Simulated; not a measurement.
# How the atoms sit in Pt₃Sb₂

Pt₃Sb₂, orthorhombic, space group Ibam (No. 72); a = 6.576 Å, b = 11.125 Å and c = 5.397 Å. Cell and atoms were relaxed with PBE.

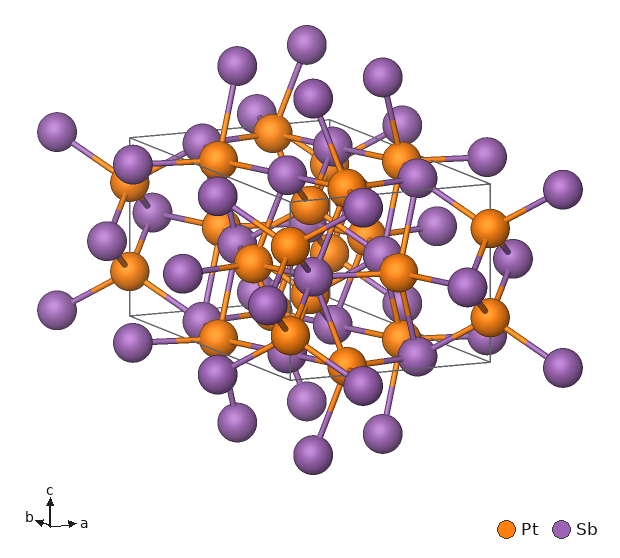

The frame is the conventional cell. Atoms beyond the cell are drawn where they complete the neighbours of those inside.

Of the 12 Pt atoms in the cell, 8 have five Sb neighbours, 2.62–3.07 Å away. The other 4 have four Sb neighbours, 2.70 Å away, at the corners of a distorted tetrahedron. Each Sb is bound to seven Pt. Taken together, the bonds run through the whole crystal in three dimensions.

The conventional cell holds 4 formula units in 394.9 Å³, which makes a density of 13.94 g/cm³. Whether Pt₃Sb₂ takes this structure at room conditions isn't tested here.

The run (cell relaxation, PBE, Sb2Pt3, 10 atoms, k-mesh 9×9×9, cutoff 420 eV) took 3.5 min on 4 threads of AMD EPYC 7R43 (Zen 3), shared host.
